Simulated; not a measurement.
C₃H₉NSi: molecular dynamics (part 1 of 3)

System: C₃H₉NSi.
Method: RKS BLYP-d4/def2-SVP.

The geometry comes from this level: PBE0-D4/def2-TZVP. Figures and captions count atoms from 1; the log counts them from 0 in places.

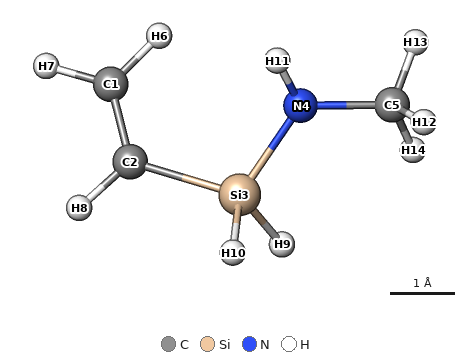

*The structure as given in the input (ball-and-stick view, seen at a tilt; atoms are numbered from 1 in the order of the input).*

**Input file**
```yaml
crystal:
  periodic: [false, false, false]
  atoms:
    - {symbol: C, position_ang: [-1.059666, 1.605774, 1.485400]}
    - {symbol: C, position_ang: [-1.607017, 1.080667, 0.392463]}
    - {symbol: Si, position_ang: [-0.702065, -0.076496, -0.749118]}
    - {symbol: N, position_ang: [0.678508, -0.693467, 0.064102]}
    - {symbol: C, position_ang: [1.835095, -1.239855, -0.613179]}
    - {symbol: H, position_ang: [-0.030540, 1.391414, 1.760131]}
    - {symbol: H, position_ang: [-1.608376, 2.270671, 2.147042]}
    - {symbol: H, position_ang: [-2.642264, 1.331984, 0.164093]}
    - {symbol: H, position_ang: [-0.196328, 0.606789, -1.972829]}
    - {symbol: H, position_ang: [-1.688731, -1.102394, -1.213881]}
    - {symbol: H, position_ang: [0.534222, -1.085696, 0.982022]}
    - {symbol: H, position_ang: [1.738042, -2.303955, -0.865909]}
    - {symbol: H, position_ang: [2.736727, -1.118694, -0.005357]}
    - {symbol: H, position_ang: [1.999693, -0.695842, -1.546182]}
basis:
  gaussian: {orbitals: def2-SVP}
hamiltonian: {xc: {name: BLYP}, dispersion: d4}
md: {timestep: 0.5 fs, n_steps: 30, ensemble: nvt_langevin, temperature: 700, initial_velocities: maxwell_boltzmann, friction: 0.01, seed: 454}
```

Launch command:
```bash
dft run in.yaml --threads 4 --pin off --events-out ev --progress --plain --max-ram 10444MiB
```

**Log**
```
Functional definition: BLYP
  name "BLYP"
  cite "Becke, Phys. Rev. A 38, 3098 (1988) doi:10.1103/PhysRevA.38.3098"
  cite "Lee, Yang & Parr, Phys. Rev. B 37, 785 (1988) doi:10.1103/PhysRevB.37.785"
  parameter beta = 0.0042
  parameter a = 0.04918
  parameter b = 0.132
  parameter c = 0.2533
  parameter d = 0.349
  exchange = b88_x(beta = beta)
  correlation = lyp_c(a = a, b = b, c = c, d = d)
1364 factors; their error is unknown
mean field evaluation 1: about -12600.8185 eV, gradient 7.9e1 eV
mean field evaluation 2: about -12565.5080 eV, gradient 1.4e2 eV
mean field evaluation 4: about -12616.0383 eV, gradient 1.2e1 eV
mean field evaluation 8: about -12616.3526 eV, gradient 2.2e-1 eV
mean field evaluation 16: about -12616.2704 eV, gradient 3.2e-3 eV
mean field -12616.27042203 eV, -463.6393863942 hartree, gradient 3.3e-5 eV, S^2 0.000000; 0 other end points of the search recorded, 0 dependent functions left out
the calculation of the forces begins
reference -12616.27077918 eV, -463.6393995194 hartree; 24, 24 occupied and 95, 95 virtual orbitals, 1364 factors
md step     0: t =     0.00 fs  T =   650.0 K  F+E_penalty+E_count = -12616.90032535 eV  E_kin = 1.176266 eV  (30 SCF iters)
these checks for a lower state are left out or cut short: starts, cluster_reference, orbital_swaps, neighbouring_geometries, increment
1364 factors; their error is unknown
mean field -12616.26200932 eV, -463.6390772328 hartree, gradient 2.3e-5 eV, S^2 0.000000; 0 other end points of the search recorded, 0 dependent functions left out
the calculation of the forces begins
reference -12616.26236690 eV, -463.6390903737 hartree; 24, 24 occupied and 95, 95 virtual orbitals, 1364 factors
md step     1: t =     0.50 fs  T =   611.9 K  F+E_penalty+E_count = -12616.89142709 eV  E_kin = 1.107235 eV  (31 SCF iters, 3 dispersion substeps)
[... from here on the SCF iterations and repeated set-up lines of each step are left out, up to the last step ...]
md step     2: t =     1.00 fs  T =   553.7 K  F+E_penalty+E_count = -12616.81993765 eV  E_kin = 1.002087 eV  (31 SCF iters, 3 dispersion substeps)
md step     3: t =     1.50 fs  T =   525.9 K  F+E_penalty+E_count = -12616.71343948 eV  E_kin = 0.951753 eV  (31 SCF iters, 3 dispersion substeps)
md step     4: t =     2.00 fs  T =   458.6 K  F+E_penalty+E_count = -12616.59456129 eV  E_kin = 0.829960 eV  (31 SCF iters, 3 dispersion substeps)
md step     5: t =     2.50 fs  T =   427.7 K  F+E_penalty+E_count = -12616.48029727 eV  E_kin = 0.773944 eV  (31 SCF iters, 3 dispersion substeps)
md step     6: t =     3.00 fs  T =   404.0 K  F+E_penalty+E_count = -12616.38632141 eV  E_kin = 0.731115 eV  (32 SCF iters, 3 dispersion substeps)
md step     7: t =     3.50 fs  T =   355.6 K  F+E_penalty+E_count = -12616.32614970 eV  E_kin = 0.643507 eV  (32 SCF iters, 3 dispersion substeps)
md step     8: t =     4.00 fs  T =   334.9 K  F+E_penalty+E_count = -12616.29822290 eV  E_kin = 0.606078 eV  (32 SCF iters, 3 dispersion substeps)
md step     9: t =     4.50 fs  T =   343.4 K  F+E_penalty+E_count = -12616.29892104 eV  E_kin = 0.621397 eV  (32 SCF iters, 3 dispersion substeps)
md step    10: t =     5.00 fs  T =   377.7 K  F+E_penalty+E_count = -12616.32531756 eV  E_kin = 0.683483 eV  (32 SCF iters, 3 dispersion substeps)
md step    11: t =     5.50 fs  T =   386.2 K  F+E_penalty+E_count = -12616.36640613 eV  E_kin = 0.698793 eV  (31 SCF iters, 3 dispersion substeps)
md step    12: t =     6.00 fs  T =   419.6 K  F+E_penalty+E_count = -12616.40320844 eV  E_kin = 0.759244 eV  (31 SCF iters, 3 dispersion substeps)
md step    13: t =     6.50 fs  T =   403.9 K  F+E_penalty+E_count = -12616.41612552 eV  E_kin = 0.730990 eV  (32 SCF iters, 3 dispersion substeps)
md step    14: t =     7.00 fs  T =   394.4 K  F+E_penalty+E_count = -12616.39858385 eV  E_kin = 0.713645 eV  (31 SCF iters, 3 dispersion substeps)
md step    15: t =     7.50 fs  T =   374.0 K  F+E_penalty+E_count = -12616.35134068 eV  E_kin = 0.676799 eV  (31 SCF iters, 3 dispersion substeps)
md step    16: t =     8.00 fs  T =   329.3 K  F+E_penalty+E_count = -12616.28836720 eV  E_kin = 0.595972 eV  (32 SCF iters, 3 dispersion substeps)
md step    17: t =     8.50 fs  T =   300.4 K  F+E_penalty+E_count = -12616.23584121 eV  E_kin = 0.543545 eV  (32 SCF iters, 3 dispersion substeps)
md step    18: t =     9.00 fs  T =   289.6 K  F+E_penalty+E_count = -12616.21412126 eV  E_kin = 0.524107 eV  (32 SCF iters, 3 dispersion substeps)
md step    19: t =     9.50 fs  T =   301.8 K  F+E_penalty+E_count = -12616.22973536 eV  E_kin = 0.546163 eV  (31 SCF iters, 3 dispersion substeps)
md step    20: t =    10.00 fs  T =   319.0 K  F+E_penalty+E_count = -12616.27466845 eV  E_kin = 0.577289 eV  (32 SCF iters, 3 dispersion substeps)
md step    21: t =    10.50 fs  T =   361.6 K  F+E_penalty+E_count = -12616.32920962 eV  E_kin = 0.654316 eV  (32 SCF iters, 3 dispersion substeps)
md step    22: t =    11.00 fs  T =   412.0 K  F+E_penalty+E_count = -12616.37402039 eV  E_kin = 0.745615 eV  (32 SCF iters, 3 dispersion substeps)
md step    23: t =    11.50 fs  T =   408.2 K  F+E_penalty+E_count = -12616.39980013 eV  E_kin = 0.738728 eV  (33 SCF iters, 3 dispersion substeps)
md step    24: t =    12.00 fs  T =   419.0 K  F+E_penalty+E_count = -12616.41493341 eV  E_kin = 0.758245 eV  (33 SCF iters, 3 dispersion substeps)
md step    25: t =    12.50 fs  T =   413.1 K  F+E_penalty+E_count = -12616.42578403 eV  E_kin = 0.747581 eV  (33 SCF iters, 3 dispersion substeps)
md step    26: t =    13.00 fs  T =   463.3 K  F+E_penalty+E_count = -12616.42919599 eV  E_kin = 0.838382 eV  (33 SCF iters, 3 dispersion substeps)
md step    27: t =    13.50 fs  T =   430.1 K  F+E_penalty+E_count = -12616.42053002 eV  E_kin = 0.778291 eV  (33 SCF iters, 3 dispersion substeps)
md step    28: t =    14.00 fs  T =   380.0 K  F+E_penalty+E_count = -12616.40436599 eV  E_kin = 0.687648 eV  (33 SCF iters, 3 dispersion substeps)
md step    29: t =    14.50 fs  T =   346.9 K  F+E_penalty+E_count = -12616.38683956 eV  E_kin = 0.627854 eV  (31 SCF iters, 3 dispersion substeps)
these checks for a lower state are left out or cut short: starts, cluster_reference, orbital_swaps, neighbouring_geometries, increment
1364 factors; their error is unknown
mean field -12615.75568268 eV, -463.6204700720 hartree, gradient 1.1e-5 eV, S^2 0.000000; 0 other end points of the search recorded, 0 dependent functions left out
the calculation of the forces begins
reference -12615.75604582 eV, -463.6204834172 hartree; 24, 24 occupied and 95, 95 virtual orbitals, 1364 factors
1364 factors; their error is unknown
mean field evaluation 256: about -12561.4992 eV, gradient 1.4e2 eV
mean field -12615.75568268 eV, -463.6204700720 hartree, gradient 2.3e-5 eV, S^2 0.000000; 1 other end points of the search recorded, 0 dependent functions left out
the calculation of the forces begins
reference -12615.75604582 eV, -463.6204834172 hartree; 24, 24 occupied and 95, 95 virtual orbitals, 1364 factors
md step    30: t =    15.00 fs  T =   323.2 K  F+E_penalty+E_count = -12616.37329595 eV  E_kin = 0.584961 eV  (31 SCF iters, 3 dispersion substeps)
```

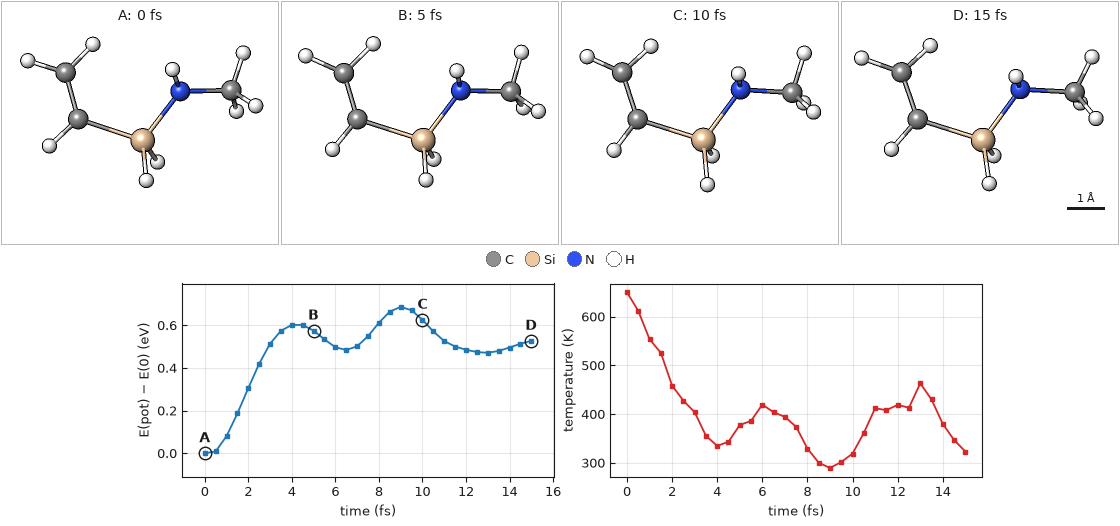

*Frames of the molecular dynamics (ball-and-stick, seen at a tilt) above the curves, on which the letters mark them.*

The trajectory kept here has 31 frames over 15 fs. The temperature starts at 650 K, ranges from 290 to 650 K and averages 367 K over the second half. The potential energy ends 0.527 eV above its first value. After an unweighted best fit of the last frame on the first, the root-mean-square displacement is 0.20 Å, and H13 has moved furthest (0.35 Å).

```
Total energy: -12616.37365909 eV, -463.6431802862 hartree
Atom 0 at    -1.142616     1.685366     1.503112 Å, force    -0.331370     0.121500    -0.010367 eV/Å
Atom 1 at    -1.615073     1.104578     0.355670 Å, force    -1.008664    -0.026073     0.912682 eV/Å
Atom 2 at    -0.690430    -0.107802    -0.746661 Å, force     0.123448     1.614719    -1.277026 eV/Å
Atom 3 at     0.737180    -0.633398     0.081956 Å, force     0.749431    -1.988094     0.551069 eV/Å
Atom 4 at     1.848459    -1.364494    -0.636988 Å, force    -1.146781    -0.283906    -1.382267 eV/Å
Atom 5 at    -0.048290     1.548373     1.682312 Å, force    -0.462696     0.097430     0.397366 eV/Å
Atom 6 at    -1.761049     2.297063     2.288525 Å, force     0.923443    -0.839309    -1.476359 eV/Å
Atom 7 at    -2.697536     1.211730     0.065653 Å, force     0.415242     0.112855     0.363010 eV/Å
Atom 8 at    -0.073869     0.777448    -1.842845 Å, force    -0.382038    -0.509615    -0.073984 eV/Å
Atom 9 at    -1.660207    -1.133552    -1.366395 Å, force     0.318147     0.269231     0.304036 eV/Å
Atom 10 at     0.411159    -1.270471     0.841155 Å, force     0.377120     0.424250     0.055532 eV/Å
Atom 11 at     1.514828    -2.434486    -1.099280 Å, force     0.558920     2.087019     0.400773 eV/Å
Atom 12 at     2.652698    -1.627837     0.047114 Å, force     0.460420     0.071554     0.585444 eV/Å
Atom 13 at     2.290607    -0.639820    -1.422808 Å, force    -0.594622    -1.151561     0.650091 eV/Å
Dipole moment:     0.042549    -0.273293     0.160459 e Å
```

**Trajectory as extended XYZ (Å, eV, eV/Å), 31 frames, from step=0 to step=30**
```
14
Properties=species:S:1:pos:R:3:forces:R:3 step=0 time_fs=0.0 energy=-12616.90033 temperature=650.0
C    -1.0597    1.6058    1.4854    0.2281   0.2541   0.4878
C    -1.6070    1.0807    0.3925   -0.1577  -0.3301  -0.5655
Si   -0.7021   -0.0765   -0.7491   -0.4597   0.0892  -0.3709
N     0.6785   -0.6935    0.0641    0.2951   0.2005   0.0031
C     1.8351   -1.2399   -0.6132   -0.0715   0.0615   0.1204
H    -0.0305    1.3914    1.7601    0.5495  -0.1168   0.1585
H    -1.6084    2.2707    2.1470   -0.2761   0.3622   0.3732
H    -2.6423    1.3320    0.1641   -0.5455   0.1205  -0.1384
H    -0.1963    0.6068   -1.9728    0.0830   0.1116  -0.2213
H    -1.6887   -1.1024   -1.2139   -0.2063  -0.1750  -0.1183
H     0.5342   -1.0857    0.9820   -0.1108  -0.2467   0.6476
H     1.7380   -2.3040   -0.8659    0.0233  -0.5896  -0.1693
H     2.7367   -1.1187   -0.0054    0.5199   0.0204   0.2822
H     1.9997   -0.6958   -1.5462    0.1287   0.2381  -0.4892
14
Properties=species:S:1:pos:R:3:forces:R:3 step=1 time_fs=0.5 energy=-12616.89143 temperature=611.9
C    -1.0644    1.6081    1.4834    0.7262   0.4646   1.1187
C    -1.6079    1.0843    0.3927    0.0236  -0.5652  -0.6873
Si   -0.7003   -0.0787   -0.7484   -0.4130   0.3698  -0.3324
N     0.6827   -0.6905    0.0629    0.0844  -0.0853   0.6794
C     1.8308   -1.2400   -0.6131   -0.2834  -0.8197  -0.5287
H    -0.0180    1.3887    1.7637   -0.0291   0.0103  -0.0207
H    -1.6067    2.2773    2.1676   -0.1048   0.0880   0.0558
H    -2.6392    1.3147    0.1614   -0.8066   0.2243  -0.1766
H    -0.1984    0.6248   -1.9670    0.0718   0.0465  -0.1794
H    -1.6841   -1.0941   -1.2111   -0.2953  -0.2946  -0.1708
H     0.5345   -1.1063    0.9893   -0.0267   0.0780  -0.0370
H     1.7306   -2.3330   -0.8820    0.0938   0.3009   0.0541
H     2.7149   -1.1269   -0.0037    0.9490   0.0006   0.5518
H     2.0227   -0.6985   -1.5490    0.0101   0.1819  -0.3267
14
Properties=species:S:1:pos:R:3:forces:R:3 step=2 time_fs=1.0 energy=-12616.81994 temperature=553.7
C    -1.0690    1.6105    1.4819    1.0931   0.6777   1.6970
C    -1.6083    1.0877    0.3930    0.0501  -0.7513  -0.8416
Si   -0.6988   -0.0807   -0.7481   -0.3599   0.6302  -0.2929
N     0.6871   -0.6876    0.0616   -0.1221  -0.3631   1.2741
C     1.8266   -1.2404   -0.6133   -0.4079  -1.4700  -1.1115
H    -0.0081    1.3857    1.7670   -0.4748   0.1154  -0.1590
H    -1.6069    2.2837    2.1874    0.0579  -0.1693  -0.2534
H    -2.6397    1.2993    0.1569   -0.9086   0.2850  -0.1792
H    -0.1994    0.6423   -1.9613    0.0571  -0.0197  -0.1368
H    -1.6802   -1.0869   -1.2087   -0.3754  -0.4012  -0.2197
H     0.5355   -1.1279    0.9962    0.0448   0.3966  -0.6424
H     1.7234   -2.3607   -0.8976    0.1462   0.9895   0.2359
H     2.6955   -1.1355   -0.0004    1.3124  -0.0337   0.7829
H     2.0458   -0.7005   -1.5516   -0.1129   0.1139  -0.1532
14
Properties=species:S:1:pos:R:3:forces:R:3 step=3 time_fs=1.5 energy=-12616.71344 temperature=525.9
C    -1.0736    1.6130    1.4808    1.3704   0.8555   2.1864
C    -1.6090    1.0906    0.3933   -0.0284  -0.8868  -0.9867
Si   -0.6974   -0.0828   -0.7480   -0.3018   0.8759  -0.2445
N     0.6914   -0.6852    0.0602   -0.3112  -0.5988   1.7347
C     1.8224   -1.2418   -0.6138   -0.3599  -1.8908  -1.6041
H    -0.0007    1.3825    1.7716   -0.8227   0.2030  -0.2768
H    -1.6069    2.2904    2.2063    0.1876  -0.3913  -0.5328
H    -2.6435    1.2846    0.1516   -0.8779   0.3179  -0.1533
H    -0.1997    0.6584   -1.9560    0.0404  -0.0849  -0.0969
H    -1.6773   -1.0806   -1.2049   -0.4523  -0.5036  -0.2701
H     0.5376   -1.1489    1.0016    0.0960   0.6780  -1.1193
H     1.7158   -2.3862   -0.9124    0.1856   1.4969   0.3773
H     2.6802   -1.1450    0.0053    1.5287  -0.0884   0.9153
H     2.0703   -0.7024   -1.5557   -0.2546   0.0175   0.0708
```

Timing: the run behind this (14 atoms in its input) took 21 s of wall time on 4 threads of Intel Xeon 6975P-C. The host was shared, so the time is rough. The program was a development build.
